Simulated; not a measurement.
# Relaxation around C on the Mg site in MgF₂

C on the Mg site in MgF₂, a crystal with space group P4₂/mnm: neutral, in a supercell of 72 atoms. The atoms were relaxed with PBEsol.

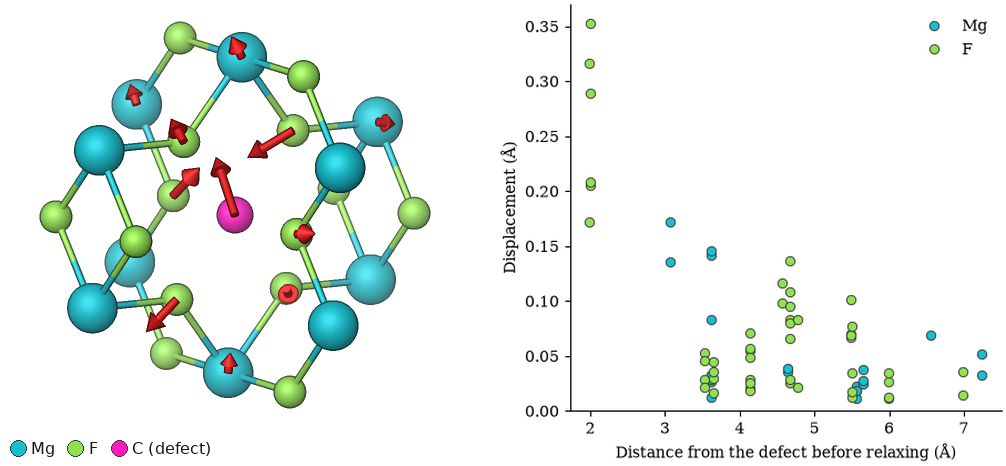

Left: the surroundings of the defect before relaxing, with arrows 3 times as long as the displacements. Right: how far each other atom moves.

The nearest neighbours of the C atom are six F. Some of them move toward it and others away: F from 1.99–2.00 Å to 1.45–2.57 Å. C itself leaves the site's centre by 0.45 Å. The largest displacement of another atom is 0.35 Å; beyond 4.6 Å, half the shortest distance between a defect and its periodic image, no atom moves by more than 0.14 Å.

The run (relaxation of atoms, PBEsol, Mg23CF48, 72 atoms, k-mesh 1×1×1, cutoff 420 eV) took 3.1 min on 4 threads of Arm Neoverse V1, shared host.
